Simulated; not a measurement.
# Charge state −2 of Rb_B in BP (F-43m), part 2 of 2

Aim: the structure, spin and electronic states of Rb_B in BP (F-43m) with charge −2. The model is a cell of 54 host atoms with 1 B taken out and 1 Rb put in.

Plane-wave PAW DFT, r2SCAN; relaxation and single points of a defect supercell at fixed charge in a uniform background.

So far: Set-up; Geometry, r2SCAN.

### Step 3. Levels and charges at this geometry

Level of this step: plane-wave PAW DFT, r2SCAN; single point of a charged defect supercell on the structure relaxed with r2SCAN; PAW set soft_1.

This run also reports how far each state near the gap is spread.

Input file qm2.point/input.yaml:

```yaml
crystal:
  checkpoint: "../qm2.relax.run"
  host: checkpoint
total_charge: -2
basis:
  ecutwfc: 500
  xc_grid: 2
hamiltonian:
  xc: r2scan
  pseudopotentials: { kind: paw, paw: { folder: soft_1 } }
kpoints:
  mp_grid: { grid: [2, 2, 2], shift: [0.5, 0.5, 0.5] }
scf:
  occupations: { method: fixed }
  max_iter: 60
output:
  forces: true
  eigenvalues: true
  charged_corrections:
    epsilon: 9.31
    static_epsilon: 9.42
    defect_position: [0.666667, 0.333333, 0.666667]
  eigenstates: { localisation: true }
  populations: true
checkpoint:
  read: "../qm2.relax.run"
  write: "../qm2.point.run"
  compress: false
  write_wavefunctions: false
  write_every: 100000
```

Launch:

```
$ dft run input.yaml --threads 4 --pin off --max-ram 7536MiB --backend cpu --events-out ev --progress --plain --runs-dir out
```

Numbers of over 12 decimals in the logs are rounded to 6 here.

Output:

```text
[...]
crystal.checkpoint: the structure is that of <dir>, a `relax` run, at its step 11: its result, under r2scan at a charge of -2 e; 54 atoms read, 0 with a starting moment; crystal.structure_sha256 for this input is
[...]
Crystal: 54 atoms, lattice volume = 630.129 Å³
Basis set: ecut = 500 eV, 16049 PW (Γ), exchange–correlation on 144×144×144 points (8 copies of the dense FFT grid, shifted against one another)
Bands: 166, of which v1, the nominal top of the filled ones, is band 112 counted from 1 (111 counted from 0)
Symmetry: 1 space group operations
[...]
k-points: 4 of 8 (time reversal used)
[...]
SCF iter   1: F=—  HF=-27840.459389 eV  |F-HF|=—  |Δ(HF+E_count)|=         —  Δρ=6.54e-7  dr2=2.51e-9  dr2_τ=6.27e-11  ethr=3.56e-12  ⟨swp⟩=3.0  Hψ=1553  notcnv=0
[...]
SCF iter   2: F=-27840.459389 eV  HF=-27840.459389 eV  |F-HF|=4.95e-10  |Δ(HF+E_count)|=  7.64e-10  Δρ=4.07e-7  dr2=9.44e-10  dr2_τ=2.22e-11  ethr=1.12e-12  ⟨swp⟩=2.0  Hψ=1128  notcnv=0
SCF 1 converged in 2 iterations: F = -27840.459389 eV  dr2 = 9.44e-10
[...]
SCF converged after 2 iterations
Free energy (F): -27840.459389 eV
[...]
Internal energy: -27840.459389 eV  (E = F + TS)
E sigma→0 (E₀):  -27840.459389 eV
Fermi energy:    10.587512 eV
[...]
--- Forces (eV/Å), atoms counted from 1 ---
  atom   1  B     -0.00078568    -0.00143354     0.00084064
  atom   2  P     -0.00470472     0.00208221    -0.00534985
  [... 6 atoms left out ...]
  atom   9  B      0.00273511     0.00386511    -0.00007047
  [... 12 atoms left out ...]
  atom  22  P     -0.00170573    -0.00018728    -0.00023708
  [... 1 atom left out ...]
  atom  24  P      0.00144688     0.00164886    -0.00006862
  [... 3 atoms left out ...]
  atom  28  P      0.01069933    -0.00834437     0.00957846
  [... 6 atoms left out ...]
  atom  35  B      0.00144288    -0.00179160     0.00223193
  [... 4 atoms left out ...]
  atom  40  P      0.00132649    -0.00131975    -0.00175444
  [... 4 atoms left out ...]
  atom  45  B      0.00329284     0.00031685    -0.00010155
  [... 1 atom left out ...]
  atom  47  Rb    -0.00904375     0.01116953    -0.00752013
  [... 3 atoms left out ...]
  atom  51  B      0.00120827    -0.00011398    -0.00024303
  [... 1 atom left out ...]
  atom  53  B      0.00040374    -0.00222499     0.00060458
  [... 1 atom left out ...]
  max |Σ_I F_I| component: 1.41e-3 eV/Å
--- Charged-cell corrections in eV (Makov–Payne, q = -2.000 e, ε = 9.310 of the electrons, 9.420 with the ions) ---
[...]
E_corr1          = +1.042146  (monopole, q²α_M/2εL)
  F Makov-Payne    = n/a  (the rows are of the electrons' constant alone; dft place-levels tells what screens the charge)
[...]
--- Band table (eV) ---
[...]
[... further k-points left out ...]
--- Löwdin populations: 54 sites ---
  site symbol       q [e]
     0      B      3.6638
     1      P      4.2303
  [... 6 atoms left out ...]
     8      B      3.7401
  [... 12 atoms left out ...]
    21      P      4.6609
  [... 1 atom left out ...]
    23      P      4.6764
  [... 3 atoms left out ...]
    27      P      4.8168
  [... 6 atoms left out ...]
    34      B      3.6989
  [... 4 atoms left out ...]
    39      P      4.6764
  [... 4 atoms left out ...]
    44      B      3.7419
  [... 1 atom left out ...]
    46     Rb      8.1111
  [... 3 atoms left out ...]
    50      B      3.6989
  [... 1 atom left out ...]
    52      B      3.7028
  [... 1 atom left out ...]
  spilling = 0.010186 (of n_electrons = 224.000000)
```

Elapsed: 23 s, on 4 threads of Arm Neoverse V1, shared host; peak memory 2.6 GiB.

States next to the filling edge at the first k-point, on the run's own zero (eigenstates.tsv). The participation number counts the atoms that a state is spread over, of 54; bands count from 0.

```
spin  band  energy (eV)  occupation  participation  largest share on  share
both   106        8.617        2.00           17.4               P28   0.17
both   107        8.850        2.00           42.8               P24   0.05
both   108        8.987        2.00           49.4               P40   0.03
both   109        9.899        2.00           14.1               P22   0.22
both   110       10.167        2.00           20.6               P40   0.13
both   111       10.171        2.00           14.3               P28   0.22
both   112       11.352        0.00           49.4               P34   0.03
both   113       11.372        0.00           48.0               B27   0.03
both   114       11.470        0.00           47.5               P14   0.04
both   115       11.627        0.00           42.9               P48   0.04
both   116       11.681        0.00           42.4               P48   0.04
```

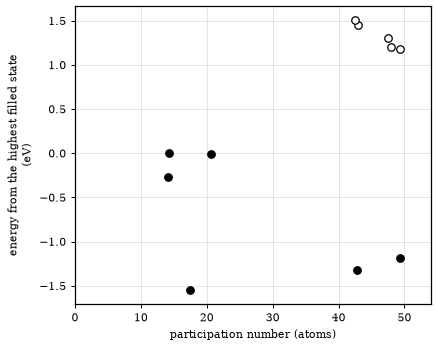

States next to the filling edge at the first k-point: energy against spread. Filled marks are occupied, open marks empty.

Under r2SCAN at the first k-point of a 2×2×2 shifted mesh, the highest filled state is spread over 14 of 54 atoms, and the lowest empty one, 1.18 eV above it, is spread over 49 of 54 atoms.

Löwdin populations of the atoms near the centre, and their excess over far atoms of the same element, which can also hold differences between inequivalent host sites (the log counts sites from 0):

```
atom  distance from the centre (Å)  electrons  excess
Rb47                          0.59      8.111       -
 P28                          2.13      4.817   0.535
 P40                          2.78      4.676   0.394
 P24                          2.78      4.676   0.394
 P22                          2.80      4.661   0.379
 B51                          3.23      3.699   0.039
 B35                          3.23      3.699   0.039
 B53                          3.23      3.703   0.043
```

From the caveats of place-levels on the r2SCAN run of this state at a 2×2×2 shifted mesh, each cut to its opening words:

- charge −2: it parts from the run at its places by a charge that spreads by about 2 Å along one vector (1.4 Å or more is wide), by its potential at epsilon 9.31, taken for [...]
- charge −2: a band-filling correction moves a carrier to the host's band edge, which changes its energy by -0.098 eV
- charge −2: its alignment with the host at atomic sites is doubtful: the mean over the far sites moves by +0.2104 eV from their farther parts to their nearer, more than [...]

### Step 4. Results

| Quantity | Value |
| --- | --- |
| charge | −2 |
| total moment | none, the run has no spin polarisation |
| energy gained in the first finished relaxation of this state as set up | 17.98 eV, from the randomly displaced start |
| largest displacement from the ideal sites | 0.84 Å |
| neighbours of Rb47 | P 2.66, P 2.67, P 2.67, P 2.71, B 2.80, B 2.81, B 2.81 Å |
| move of Rb47 off its site | 0.59 Å |
| highest filled state at the first k-point | spread over 14 of 54 atoms |
| lowest empty state at the first k-point | 1.18 eV above it, spread over 49 of 54 atoms |

In words: At charge −2 the cell relaxes by 17.98 eV from its start (a figure that depends in part on that start) in its first finished relaxation; after the last one (r2SCAN) atoms stand up to 0.84 Å from the ideal sites; at the first k-point the highest filled state is spread over 14 of 54 atoms and the lowest empty one lies 1.18 eV above it. place-levels (r2SCAN) holds charge −2 at 0 μB (lowest) and 2 μB (0.86 eV over the lowest), and puts (−1/−2) at 1.49 eV (with band filling) above the valence top, with a gap of 1.41 eV. The energy fell by 17.982 eV from the randomly displaced start; against the sites as typed, P22 ends farthest off, by 0.84 Å, once the mean shift is taken out. Against a neutral run at the same places, place-levels reads the difference in charge as wide (1.97 Å where it is widest against the cell, wide from 1.36 Å); the carrier so read can be that of either run. Under r2SCAN at a 2×2×2 shifted mesh, the place-levels run that reads this state adds a band-filling term of -0.10 eV, which it does where it finds carriers beyond a band edge of the host. What this leaves open: r2SCAN makes the gap too small and tends to spread out bound carriers.

[Logs are printed without paths, hosts, clocks, repeated set-up lines and the standing remarks that a program may print on its own settings, such as how far it seeks lower states.]

[Hosts, paths, dates, database ids (printed as entryN), source tags and the programs' standing remarks are cut or masked in the printed files.]

[A defect's name tells the site on which it was built; relaxed atoms can leave that site.]

[For some hosts the program warned that the k-mesh of the response run may be too coarse for force constants and the static dielectric constant; such warnings are not shown here.]
